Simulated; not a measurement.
## Electronic structure of Y in real space

The calculation's input:

```
crystal:
  lattice:
    - [3.64740000002, 0.0, 0.0]
    - [-1.82370000001, 3.15874105778, 0.0]
    - [0.0, 0.0, 5.7306]
  atoms:
    - { symbol: "Y", position: [0.333333333333, 0.666666666667, 0.25] }
    - { symbol: "Y", position: [0.666666666667, 0.333333333333, 0.75] }
kpoints:
  mp_grid: { grid: [10, 10, 6] }
scf:
  occupations: { method: fermi_dirac, width: 0.08 }
hamiltonian:
  xc: pbesol
  pseudopotentials: { kind: paw }
relax:
  f_tol: 0.002
  max_steps: 80
  cell: {}
output:
  forces: true
  stress: true
  write_density: true
  write_potential: true
  elf: true
  volumetric_format: npy
```

Command:

```sh
dft run input.yaml --threads 1 --pin off --max-ram 3072MiB --backend cpu --events-out ev --progress --plain --runs-dir out
```

Below, planes, directions and counts refer to the conventional cell (a = 3.60 Å, b = 3.60 Å, c = 5.60 Å, α = 90.00°, β = 90.00°, γ = 120.00°).

The fields are those of the run's last geometry, not of the input's.

Space group P6₃/mmc.

Theory: DFT, PBEsol, PAW with the program's default frozen-core files, scalar-relativistic; relaxation of cell and atoms.

In a PAW calculation such maps are meaningful between the atoms, not at the nuclei.

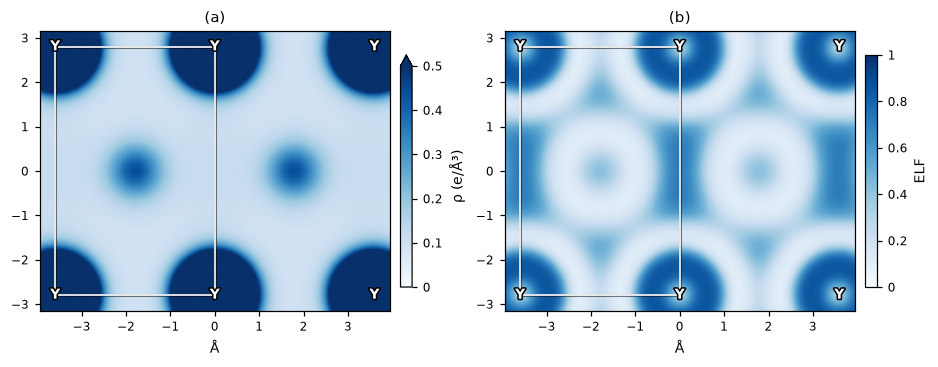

Figure 1. (a) valence electron density; (b) ELF on the (100) plane of the conventional cell.

> Describe what can be read from this map.

- The plane passes through Y nuclei.
- Y–Y (3.60 Å): the density is about 0.1 e/Å³ at the midpoint; the ELF is about 0.25 at the midpoint: no shared electron pair shows on this line.
- Between the atoms the lowest density in this plane is 0.1 e/Å³.
- The ELF has a maximum of about 0.70 in the space between the atoms, 2.1 Å from four Y atoms, on no atom or two-centre bond.
- The features right at Y lie inside the PAW spheres, where the map follows smoothed inner orbitals and isn't to be read closely.

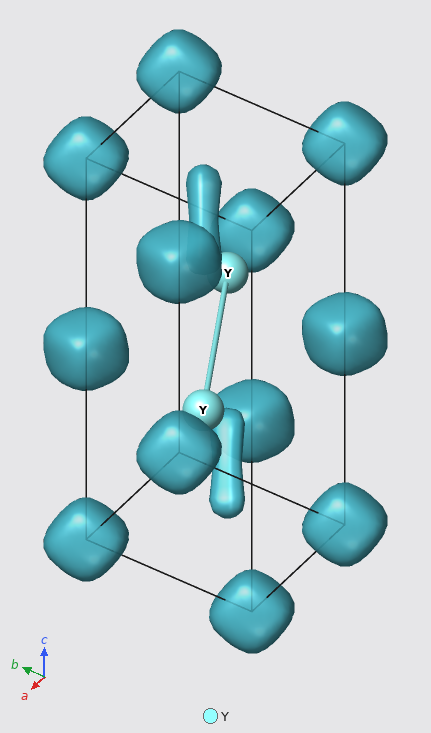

Figure 2. Isosurface of the ELF at 0.65 (cyan), seen at an oblique angle. Only the valence region is drawn (cores and ρ < 0.01 e/Å³ removed). Sticks mark near contacts.

> Identify the bonds, lone pairs and shells in this picture.

At this value the surface marks out four pockets between the atoms, centred on no nucleus (multi-centre or interstitial), counted in one cell of 2 atoms. Any copies at cell faces, edges or corners count once. There are no localised bonds or lone pairs at this value. Along the contacts the grid gives the following. Y–Y (3.48 Å): the ELF is about 0.20 at the midpoint: no shared electron pair shows on this line.

> Metal or insulator at this level of theory?

It is gapless in this calculation (a metal or semimetal).

Timing: a run of the PBEsol relaxation behind this (2 atoms in its input) took 7.8 s on one thread of Intel Xeon Platinum 8488C (Sapphire Rapids), with a peak memory of 0.41 GiB. The host was shared, so the time is rough. The program was a development build.
